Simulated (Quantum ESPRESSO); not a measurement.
Consider TlBr, space group Pm-3m.

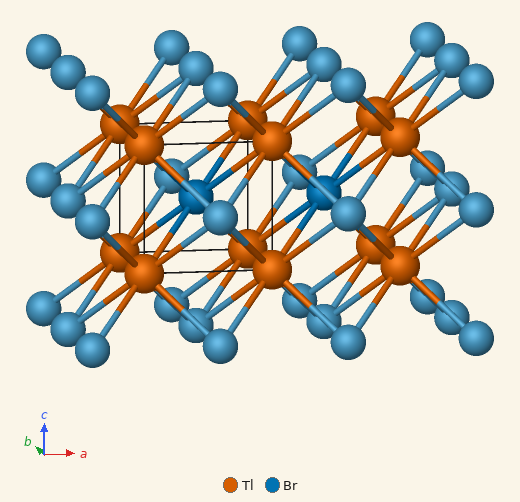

The structure (thallium orange, bromine blue). 2×1×1 cells are drawn. Some periodic images of atoms are drawn too.

The structure is cubic, space group Pm-3m (No. 221). Conventional cell: a = 3.914 Å, b = 3.914 Å, c = 3.914 Å, α = 90.00°, β = 90.00°, γ = 90.00°. Tl has 8 Br at 3.39 Å nearest. Br has 8 Tl at 3.39 Å nearest. Farther neighbours and most contacts between anions are not listed.

```cif
data_structure
_symmetry_space_group_name_H-M 'P 1'
_symmetry_Int_Tables_number 1
_cell_length_a 3.9139
_cell_length_b 3.9139
_cell_length_c 3.9139
_cell_angle_alpha 90.000
_cell_angle_beta 90.000
_cell_angle_gamma 90.000
_cell_volume 59.96
loop_
_atom_site_label
_atom_site_type_symbol
_atom_site_fract_x
_atom_site_fract_y
_atom_site_fract_z
_atom_site_occupancy
Tl1 Tl 0.00000 0.00000 0.00000 1
Br2 Br 0.50000 0.50000 0.50000 1
```

Computed with Quantum ESPRESSO 7.5: DFT PBEsol, scalar-relativistic, plane waves, PseudoDojo norm-conserving pseudopotentials. Settings: cutoff 62 Ry, 6×6×6 k-mesh, fixed occupations, acoustic sum rule “simple”.

Degenerate modes summed, no LO-TO term.

Question: Predict the infrared spectrum.

2 atoms give 3 optical modes at Γ; symmetry groups them and decides which can show, and 1 distinct line is stronger than 1 % of the strongest. The crystal has an inversion centre, so only odd (u) modes absorb infrared light. The strongest infrared line lies at 40 cm⁻¹ (T1u).

Lines of the infrared spectrum (strongest = 100):

```tsv
position (cm⁻¹)	lines merged	label	IR intensity, relative
40	3	T1u	100
```

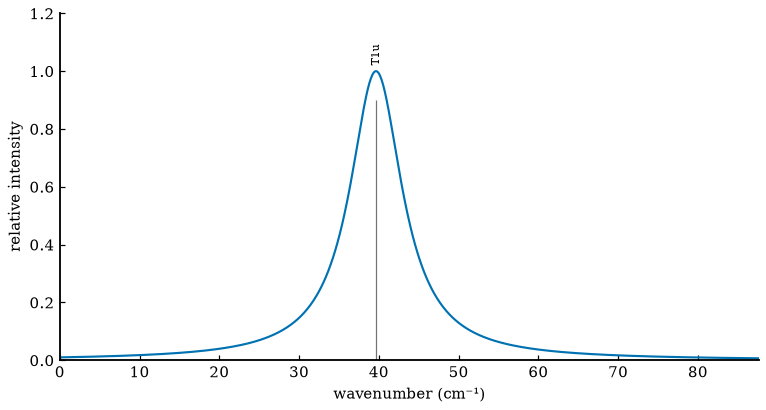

The infrared spectrum, broadened with Lorentzians of width 8 cm⁻¹; bars mark the lines.

Wall times in the study that this comes from, which may hold more runs than are used here (PBEsol, TlBr, 2 atoms, k-mesh 6×6×6, cutoff 62 Ry), on shared hosts:

| program | run | hardware | wall time |
| --- | --- | --- | --- |
| Quantum ESPRESSO's pw.x | SCF | 4 MPI ranks of Intel Xeon at 2.70GHz | 5.5 s |
| Quantum ESPRESSO's ph.x | phonons by linear response | 4 MPI ranks of Intel Xeon at 2.70GHz | 87 s |
| Quantum ESPRESSO's dynmat.x | zone-centre modes, IR and Raman | 1 thread of Intel Xeon at 2.70GHz | 0.74 s |

Each time is that of one step. Some steps read the files of earlier runs, which need not all be listed here.

[Host names and launcher messages were left out of these logs when they were recorded.]

[Logs are printed without paths, hosts, clocks, repeated set-up lines and the standing remarks that a program may print on its own settings, such as how far it seeks lower states.]

[Hosts, paths, dates, database ids (printed as entryN), source tags and the programs' standing remarks are cut or masked in the printed files.]
